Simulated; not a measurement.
# Sn: single points about a listed cell

A set of self-consistent runs on Sn under further strains and shifts, swapped elements, distortions that keep the symmetry, to map its energy surface near the listed cell.

Program: an electronic-structure code. Level of theory: DFT PBEsol, scalar-relativistic, plane waves, PAW. These are calculated values, not measurements.

## (1) Starting point

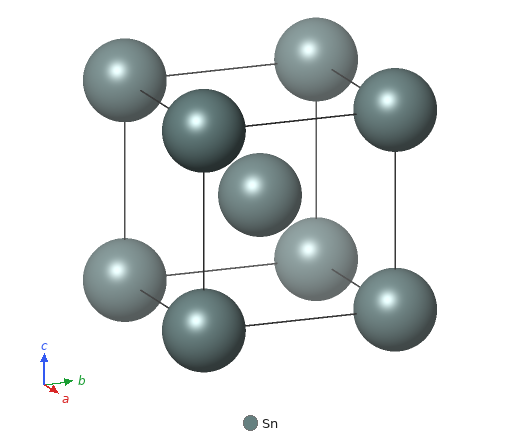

Start, viewed slightly off an axis; tin teal. Atoms on the faces are drawn again on the opposite ones. The cell drawn here is the conventional one.

Structure file:

```cif
data_structure
_symmetry_space_group_name_H-M 'P 1'
_symmetry_Int_Tables_number 1
_cell_length_a 3.2816
_cell_length_b 3.2816
_cell_length_c 3.2816
_cell_angle_alpha 109.471
_cell_angle_beta 109.471
_cell_angle_gamma 109.471
_cell_volume 27.20
loop_
_atom_site_label
_atom_site_type_symbol
_atom_site_fract_x
_atom_site_fract_y
_atom_site_fract_z
_atom_site_occupancy
Sn1 Sn 0.00000 0.00000 0.00000 1
```

The structure comes from the Materials Project (structure only).

## (2) A change within a subgroup

Against the listed cell: strain xx, yy, zz, yz, xz, xy = -2.4, -2.4, -3.9, +0.4, -0.4, -0.8 %.

input.yaml

```yaml
crystal:
  lattice:
    - [-1.8727496442, 1.8727496442, 1.8369028318]
    - [1.8565693176, -1.8565693176, 1.8045421787]
    - [1.8417152474, 1.8255349208, -1.8207225052]
  atoms:
    - { symbol: Sn, position: [0.0, 0.0, 0.0] }
basis:
  ecutwfc: 420
kpoints:
  mp_grid: { grid: [14, 14, 14] }
hamiltonian:
  xc: pbesol
scf:
  occupations: { method: gaussian, width: 0.1 }
output:
  forces: true
  stress: true
  eigenvalues: true
```

Started as:

```bash
$ dft run input.yaml --threads 1 --pin off --max-ram 1331MiB --backend cpu --events-out ev --progress --plain --runs-dir out
```

Standard output, shortened:

```text
Warning: RAYON_NUM_THREADS=1 ignored (pool sized by the plan → 1); use --threads N
[...]
Pseudopotentials: kind: paw
Pseudopotential: Sn, paw, valence charge 14, recommended cutoff 420 eV (normal), Sn.paw
Functional definition: PBEsol
[...]
Crystal: 1 atoms, lattice volume = 24.900 Å³
Basis set: ecut = 420 eV, 487 PW (Γ), exchange–correlation on 48×48×48 points (8 copies of the dense FFT grid, shifted against one another)
Bands: 11, of which v1, the nominal top of the filled ones, is band 7 counted from 1 (6 counted from 0)
Symmetry: 4 space group operations
Space group: C2/m (ITA 12), of the structure as read, at distance tolerance 2.9e-5 Å
k-points: 744 of 2744
[...]
SCF iter   1: F=—  HF=-5949.747387 eV  |F-HF|=—  |Δ(HF+E_count)|=         —  Δρ=2.64e-3  dr2=1.00e-3  ethr=1.77e-3  ⟨swp⟩=5.0  Hψ=48105  notcnv=0
[...]
SCF iter   7: F=-5949.746219 eV  HF=-5949.746219 eV  |F-HF|=1.87e-8  |Δ(HF+E_count)|=   2.58e-7  Δρ=8.32e-6  dr2=1.30e-8  ethr=7.14e-10  ⟨swp⟩=6.2  Hψ=38806  notcnv=0
[...]
SCF converged after 7 iterations
Free energy (F): -5949.746219 eV
[...]
E sigma→0 (E₀):  -5949.745143 eV
Entropy (-TS):   -0.002152 eV (-2.152 meV/atom)
Fermi energy:    12.053343 eV
[...]
--- Forces (eV/Å), atoms counted from 1 ---
  atom   1  Sn     0.00000000     0.00000000     0.00000000
[...]
--- Stress (GPa, compression-positive) ---
        3.037403       0.861031       0.433863
        0.861031       3.037403      -0.433863
        0.433863      -0.433863       2.924867
  P = ⅓ Tr σ = 2.9999 GPa (29.999 kbar)
--- Band table (eV; the first three rows and the last of 744) ---
  k-point 0: bands = ["-9.4947", "-9.4938", "-9.4704", "-9.3085", "-9.2998", "0.2845", "20.5741", "20.9554", "20.9778", "24.2017", "24.3284"]
[...]
```

Run time: 40 s. Hardware: 1 thread of an x86-64 CPU, shared host; peak memory 0.5 GiB.

## (3) A change within the space group

Against the listed cell: strain xx, yy, zz, yz, xz, xy = -3.4, -3.4, -3.4, +0.0, +0.0, +0.0 %.

input.yaml

```yaml
crystal:
  lattice:
    - [-1.8301199782, 1.8301199782, 1.8301199782]
    - [1.8301199782, -1.8301199782, 1.8301199782]
    - [1.8301199782, 1.8301199782, -1.8301199782]
  atoms:
    - { symbol: Sn, position: [0.0, 0.0, 0.0] }
basis:
  ecutwfc: 420
kpoints:
  mp_grid: { grid: [16, 16, 16] }
hamiltonian:
  xc: pbesol
scf:
  occupations: { method: gaussian, width: 0.1 }
output:
  forces: true
  stress: true
  eigenvalues: true
  write_density: true
  write_potential: true
  elf: true
  volumetric_format: npy
```

Started as:

```bash
$ dft run input.yaml --threads 1 --pin off --max-ram 1331MiB --backend cpu --events-out ev --progress --plain --runs-dir out
```

Standard output, shortened:

```text
Warning: RAYON_NUM_THREADS=1 ignored (pool sized by the plan → 1); use --threads N
[...]
Pseudopotentials: kind: paw
Pseudopotential: Sn, paw, valence charge 14, recommended cutoff 420 eV (normal), Sn.paw
Functional definition: PBEsol
[...]
Crystal: 1 atoms, lattice volume = 24.519 Å³
Basis set: ecut = 420 eV, 459 PW (Γ), exchange–correlation on 48×48×48 points (8 copies of the dense FFT grid, shifted against one another)
Bands: 11, of which v1, the nominal top of the filled ones, is band 7 counted from 1 (6 counted from 0)
Symmetry: 48 space group operations
Space group: Im-3m (ITA 229), of the structure as read, at distance tolerance 2.9e-5 Å
k-points: 145 of 4096
[...]
SCF iter   1: F=—  HF=-5949.728603 eV  |F-HF|=—  |Δ(HF+E_count)|=         —  Δρ=2.74e-3  dr2=1.02e-3  ethr=1.77e-3  ⟨swp⟩=5.0  Hψ=9368  notcnv=0
[...]
SCF iter   7: F=-5949.727491 eV  HF=-5949.727491 eV  |F-HF|=1.93e-8  |Δ(HF+E_count)|=   2.01e-7  Δρ=8.27e-6  dr2=1.32e-8  ethr=7.14e-10  ⟨swp⟩=9.0  Hψ=10726  notcnv=0
[...]
SCF converged after 7 iterations
Free energy (F): -5949.727491 eV
[...]
E sigma→0 (E₀):  -5949.725295 eV
Entropy (-TS):   -0.004392 eV (-4.392 meV/atom)
Fermi energy:    12.262494 eV
[...]
--- Forces (eV/Å), atoms counted from 1 ---
  atom   1  Sn     0.00000000     0.00000000    -0.00000000
[...]
--- Stress (GPa, compression-positive) ---
        4.276504      -0.000000      -0.000000
        0.000000       4.276504       0.000000
       -0.000000       0.000000       4.276504
  P = ⅓ Tr σ = 4.2765 GPa (42.765 kbar)
--- Band table (eV; the first three rows and the last of 145) ---
  k-point 0: bands = ["-9.2466", "-9.2466", "-9.2466", "-9.0564", "-9.0564", "0.4121", "21.2584", "21.2584", "21.2584", "24.6077", "24.6077"]
[...]
```

Wall time 10 s (1 thread of an x86-64 CPU, shared host); peak memory 0.34 GiB.

Axes a, b and c in the maps are those of this run's conventional cell (a, b, c = 3.660, 3.660, 3.660 Å).

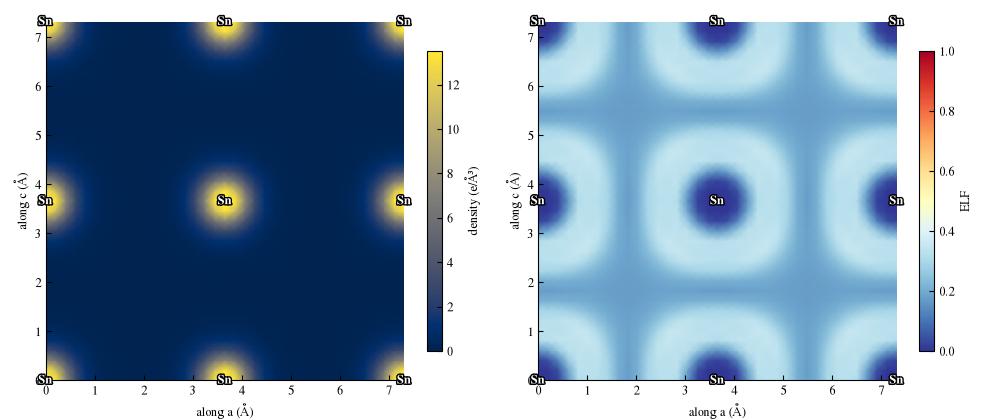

Density (left) and ELF (right) in a lattice plane of the grid's cell (edges 3.66 and 3.66 Å, at 0.000 of the third edge), which holds Sn. Only atoms in the plane are labelled; the density scale stops at 13.51 e/Å³. Both are smooth fields of the valence electrons: close to the nuclei they are not physical.

## (4) A distortion that keeps the symmetry

The change: strain xx, yy, zz, yz, xz, xy = -1.9, -1.9, -1.9, +0.0, +0.0, +0.0 %.

input.yaml

```yaml
crystal:
  lattice:
    - [-1.8589186859, 1.8589186859, 1.8589186859]
    - [1.8589186859, -1.8589186859, 1.8589186859]
    - [1.8589186859, 1.8589186859, -1.8589186859]
  atoms:
    - { symbol: Sn, position: [0.0, 0.0, 0.0] }
basis:
  ecutwfc: 420
kpoints:
  mp_grid: { grid: [16, 16, 16] }
hamiltonian:
  xc: pbesol
scf:
  occupations: { method: gaussian, width: 0.1 }
output:
  forces: true
  stress: true
  eigenvalues: true
```

Started as:

```bash
$ dft run input.yaml --threads 1 --pin off --max-ram 1331MiB --backend cpu --events-out ev --progress --plain --runs-dir out
```

Standard output, shortened:

```text
Warning: RAYON_NUM_THREADS=1 ignored (pool sized by the plan → 1); use --threads N
[...]
Pseudopotentials: kind: paw
Pseudopotential: Sn, paw, valence charge 14, recommended cutoff 420 eV (normal), Sn.paw
Functional definition: PBEsol
[...]
Crystal: 1 atoms, lattice volume = 25.695 Å³
Basis set: ecut = 420 eV, 531 PW (Γ), exchange–correlation on 48×48×48 points (8 copies of the dense FFT grid, shifted against one another)
Bands: 11, of which v1, the nominal top of the filled ones, is band 7 counted from 1 (6 counted from 0)
Symmetry: 48 space group operations
Space group: Im-3m (ITA 229), of the structure as read, at distance tolerance 3.0e-5 Å
k-points: 145 of 4096
[...]
SCF iter   1: F=—  HF=-5949.748312 eV  |F-HF|=—  |Δ(HF+E_count)|=         —  Δρ=2.74e-3  dr2=1.01e-3  ethr=1.77e-3  ⟨swp⟩=5.0  Hψ=9339  notcnv=0
[...]
SCF iter   6: F=-5949.747165 eV  HF=-5949.747166 eV  |F-HF|=1.06e-7  |Δ(HF+E_count)|=   4.14e-7  Δρ=1.84e-5  dr2=7.16e-8  ethr=7.14e-10  ⟨swp⟩=4.2  Hψ=6732  notcnv=0
[...]
SCF converged after 6 iterations
Free energy (F): -5949.747165 eV
[...]
E sigma→0 (E₀):  -5949.745031 eV
Entropy (-TS):   -0.004269 eV (-4.269 meV/atom)
Fermi energy:    11.510664 eV
[...]
--- Forces (eV/Å), atoms counted from 1 ---
  atom   1  Sn     0.00000000    -0.00000000    -0.00000000
[...]
--- Stress (GPa, compression-positive) ---
        1.211528       0.000000      -0.000000
       -0.000000       1.211528      -0.000000
        0.000000       0.000000       1.211528
  P = ⅓ Tr σ = 1.2115 GPa (12.115 kbar)
--- Band table (eV; the first three rows and the last of 145) ---
  k-point 0: bands = ["-9.9521", "-9.9521", "-9.9521", "-9.7864", "-9.7864", "0.0347", "20.0410", "20.0410", "20.0410", "23.7688", "23.7688"]
[...]
```

Wall time 11 s (1 thread of an x86-64 CPU, shared host); peak memory 0.34 GiB.

## (5) A run with other settings

Edit input.yaml of step 4 so:

```diff
@@ -10,3 +10,3 @@
 kpoints:
-  mp_grid: { grid: [16, 16, 16] }
+  mp_grid: { grid: [20, 20, 20] }
 hamiltonian:
@@ -15,5 +15,6 @@
   occupations: { method: gaussian, width: 0.1 }
+  convergence: { dr2_threshold: 0.0001 }
 output:
   forces: true
+  eigenvalues: true
   stress: true
-  eigenvalues: true
```

Started as:

```bash
$ dft run input.yaml --threads 1 --pin off --max-ram 1331MiB --backend cpu --events-out ev --progress --plain --runs-dir out
```

Standard output, shortened:

```text
Warning: scf.convergence.dr2_threshold = 1e-4 eV is looser than this run's default, which is 1e-7 eV or tighter. The error in the forces grows as the threshold's square root, so leave the key out unless less accurate forces are enough
Warning: output.stress: scf.convergence.dr2_threshold = 1e-4 eV is looser than the 1e-10 eV advised for a printed stress (1e-10 eV for each atom of the cell: 1). What an SCF threshold leaves in a stress goes as its square root, and in the free energy as the threshold itself, and one [...]
Warning: RAYON_NUM_THREADS=1 ignored (pool sized by the plan → 1); use --threads N
[...]
Pseudopotentials: kind: paw
Pseudopotential: Sn, paw, valence charge 14, recommended cutoff 420 eV (normal), Sn.paw
Functional definition: PBEsol
[...]
Crystal: 1 atoms, lattice volume = 25.695 Å³
Basis set: ecut = 420 eV, 531 PW (Γ), exchange–correlation on 48×48×48 points (8 copies of the dense FFT grid, shifted against one another)
Bands: 11, of which v1, the nominal top of the filled ones, is band 7 counted from 1 (6 counted from 0)
Symmetry: 48 space group operations
Space group: Im-3m (ITA 229), of the structure as read, at distance tolerance 3.0e-5 Å
k-points: 256 of 8000
[...]
SCF iter   1: F=—  HF=-5949.754119 eV  |F-HF|=—  |Δ(HF+E_count)|=         —  Δρ=2.50e-3  dr2=9.87e-4  ethr=1.77e-3  ⟨swp⟩=5.0  Hψ=16487  notcnv=0
[...]
SCF iter   6: F=-5949.752864 eV  HF=-5949.752864 eV  |F-HF|=3.96e-7  |Δ(HF+E_count)|=   2.33e-6  Δρ=3.63e-5  dr2=2.74e-7  ethr=2.51e-8  ⟨swp⟩=3.1  Hψ=9871  notcnv=0
[...]
SCF converged after 6 iterations
Free energy (F): -5949.752864 eV
[...]
E sigma→0 (E₀):  -5949.751618 eV
Entropy (-TS):   -0.002491 eV (-2.491 meV/atom)
Fermi energy:    11.540862 eV
[...]
--- Forces (eV/Å), atoms counted from 1 ---
  atom   1  Sn     0.00000000    -0.00000000     0.00000000
[...]
--- Stress (GPa, compression-positive) ---
        0.771448      -0.000000       0.000000
        0.000000       0.771448       0.000000
        0.000000      -0.000000       0.771448
  P = ⅓ Tr σ = 0.7714 GPa (7.714 kbar)
--- Band table (eV; the first three rows and the last of 256) ---
  k-point 0: bands = ["-9.9614", "-9.9614", "-9.9614", "-9.7959", "-9.7959", "0.0326", "20.0378", "20.0378", "20.0378", "23.7681", "23.7681"]
[...]
```

Wall time 13 s (1 thread of an x86-64 CPU, shared host); peak memory 0.37 GiB.

## (6) Checking the result

The run converged and reported no error, with warnings (force scf threshold loose, stress scf threshold loose). Its log warns: «scf.convergence.dr2_threshold = 1e-4 eV is looser than this run's default, which is 1e-7 eV or tighter. The error in the forces grows as the threshold's square root ...»

The threshold asked is loose, but the program put off the close and ended at dr2 = 2.7e-7, so little accuracy was lost here.

The way back: delete scf.convergence.dr2_threshold (the default then holds).

| run | ending | energy change | pressure (GPa) | gap (eV) | force (eV/Å) | cycles | time |
| --- | --- | --- | --- | --- | --- | --- | --- |
| step 4 | converged | 0 | 1.2 | 0.00 | 0.00 | 6 | 11 s |
| altered | converged | -5.7 meV/atom | 0.8 | 0.00 | 0.00 | 6 | 13 s |

Changing the k-point mesh and convergence setting moves the energy by -5.7 meV/atom, and the pressure goes from 1.2 to 0.8 GPa. Sampling errors of the energy have no fixed sign. Of the settings changed, the mesh is the one that moves energies this far.

## (7) Substitution of an element, cell strained: Sn → Ge, first probe

Against the listed cell: Ge takes all sites of Sn, and lengths are scaled by 0.918 as a first guess of the size; strain xx, yy, zz, yz, xz, xy = +4.9, +4.9, +4.9, +0.0, +0.0, +0.0 %.

input.yaml

```yaml
crystal:
  lattice:
    - [-1.8237565107, 1.8237565107, 1.8237565107]
    - [1.8237565107, -1.8237565107, 1.8237565107]
    - [1.8237565107, 1.8237565107, -1.8237565107]
  atoms:
    - { symbol: Ge, position: [0.0, 0.0, 0.0] }
basis:
  ecutwfc: 420
kpoints:
  mp_grid: { grid: [8, 8, 8] }
hamiltonian:
  xc: pbesol
scf:
  occupations: { method: gaussian, width: 0.1 }
output:
  forces: true
  stress: true
  eigenvalues: true
```

Started as:

```bash
$ dft run input.yaml --threads 1 --pin off --max-ram 1331MiB --backend cpu --events-out ev --progress --plain --runs-dir out
```

Standard output, shortened:

```text
Warning: RAYON_NUM_THREADS=1 ignored (pool sized by the plan → 1); use --threads N
[...]
Pseudopotentials: kind: paw
Pseudopotential: Ge, paw, valence charge 14, recommended cutoff 420 eV (normal), Ge.paw
Functional definition: PBEsol
[...]
Crystal: 1 atoms, lattice volume = 24.264 Å³
Basis set: ecut = 420 eV, 459 PW (Γ), exchange–correlation on 48×48×48 points (8 copies of the dense FFT grid, shifted against one another)
Bands: 11, of which v1, the nominal top of the filled ones, is band 7 counted from 1 (6 counted from 0)
Symmetry: 48 space group operations
Space group: Im-3m (ITA 229), of the structure as read, at distance tolerance 2.9e-5 Å
k-points: 29 of 512
[...]
SCF iter   1: F=—  HF=-4252.959670 eV  |F-HF|=—  |Δ(HF+E_count)|=         —  Δρ=1.91e-3  dr2=2.96e-4  ethr=1.77e-3  ⟨swp⟩=5.2  Hψ=1774  notcnv=0
[...]
SCF iter   6: F=-4252.959418 eV  HF=-4252.959418 eV  |F-HF|=1.82e-12  |Δ(HF+E_count)|=  1.40e-10  Δρ=3.96e-7  dr2=2.35e-11  ethr=8.27e-12  ⟨swp⟩=1.6  Hψ=938  notcnv=0
[...]
SCF converged after 6 iterations
Free energy (F): -4252.959418 eV
[...]
E sigma→0 (E₀):  -4252.958058 eV
Entropy (-TS):   -0.002719 eV (-2.719 meV/atom)
Fermi energy:    7.616803 eV
[...]
--- Forces (eV/Å), atoms counted from 1 ---
  atom   1  Ge    -0.00000000     0.00000000    -0.00000000
[...]
--- Stress (GPa, compression-positive) ---
      -10.647590      -0.000000       0.000000
        0.000000     -10.647590      -0.000000
        0.000000      -0.000000     -10.647590
  P = ⅓ Tr σ = -10.6476 GPa (-106.476 kbar)
--- Band table (eV; the first three rows and the last of 29) ---
  k-point 0: bands = ["-17.0997", "-17.0997", "-17.0997", "-17.0593", "-17.0593", "-3.7127", "14.4477", "14.4477", "14.4477", "20.7334", "20.7334"]
[...]
```

Run time: 3.1 s. Hardware: 1 thread of an x86-64 CPU, shared host; peak memory 0.29 GiB.

(Part 1 of 2 ends here.)
